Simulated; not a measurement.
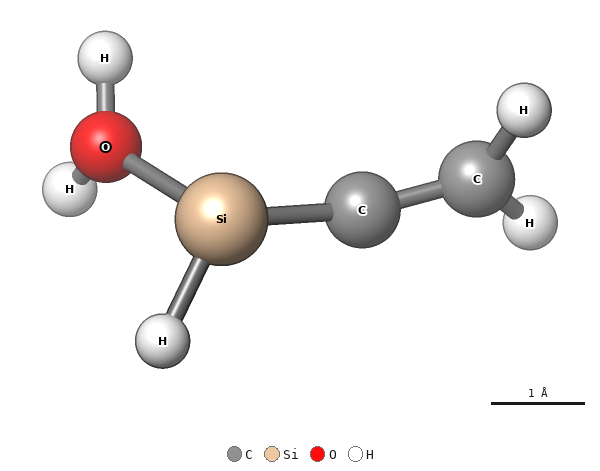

The input geometry (ball-and-stick view, seen at a tilt). Bond lengths as drawn: C–C 1.30 Å, C–H 1.09 Å, C–Si 1.72 Å, H–O 0.97 Å, H–Si 1.47 Å and O–Si 1.85 Å.

Single-point calculation of C₂H₅OSi (charge +1)

- system: C₂H₅OSi, charge +1
- method: RKS PBE-D4/def2-TZVPP

The geometry comes from this level: PBE0-D4/def2-TZVP.

Input file:
```yaml
crystal:
  periodic: [false, false, false]
  atoms:
    - {symbol: C, position_ang: [-0.506224, 1.745641, -1.027388]}
    - {symbol: C, position_ang: [-0.188032, 0.535425, -0.682885]}
    - {symbol: Si, position_ang: [0.826065, -0.795915, -0.272388]}
    - {symbol: O, position_ang: [0.373564, -1.314000, 1.446118]}
    - {symbol: H, position_ang: [0.204349, 2.571493, -1.019549]}
    - {symbol: H, position_ang: [-1.523850, 1.975064, -1.347719]}
    - {symbol: H, position_ang: [0.608975, -2.085331, -0.948250]}
    - {symbol: H, position_ang: [0.600498, -0.761028, 2.208456]}
    - {symbol: H, position_ang: [-0.395344, -1.871348, 1.643601]}
basis:
  gaussian: {orbitals: def2-TZVPP}
total_charge: 1
hamiltonian: {xc: pbe, dispersion: d4}
```

Hardware: 2 threads of Intel Xeon @ 2.50GHz, 11 GiB of memory available, shared host.

Launched with:
```bash
dft run in.yaml --threads 2 --pin off --events-out ev --progress --plain --max-ram 4352MiB
```

What the program printed:
```
Functional definition: PBE
  name "PBE"
  cite "Perdew, Burke & Ernzerhof, Phys. Rev. Lett. 77, 3865 (1996) doi:10.1103/PhysRevLett.77.3865"
  parent pbe
  parameter kappa = 0.804
  parameter beta = 0.06672455060314922
  exchange = pbe_x(kappa = kappa, mu = beta*pi^2/3)
  correlation = pbe_c(beta = beta)
1094 factors; their error is unknown
mean field evaluation 1: about -12031.5819 eV, gradient 1.2e2 eV
mean field evaluation 2: about -11818.0745 eV, gradient 2.2e2 eV
mean field evaluation 4: about -12059.6677 eV, gradient 3.8e1 eV
mean field evaluation 8: about -12063.3830 eV, gradient 5.3e-1 eV
mean field evaluation 16: about -12063.3557 eV, gradient 1.2e-3 eV
mean field -12063.35572315 eV, -443.3201459895 hartree, gradient 4.0e-5 eV, S^2 0.000000; 0 other end points of the search recorded, 0 dependent functions left out
reference -12063.35576303 eV, -443.3201474550 hartree; 19, 19 occupied and 186, 186 virtual orbitals, 1094 factors
Total energy: -12063.49535942 eV, -443.3252775277 hartree
```

Summary:

- outcome: converged
- total energy: −12063.4954 eV
- mean-field energy: −12063.3558 eV
- dispersion energy: −0.1396 eV
- SCF solution under orbital rotations: stable
- wall time: 3.2 s (CPU time 5.8 s)
- peak memory: 0.22 GiB
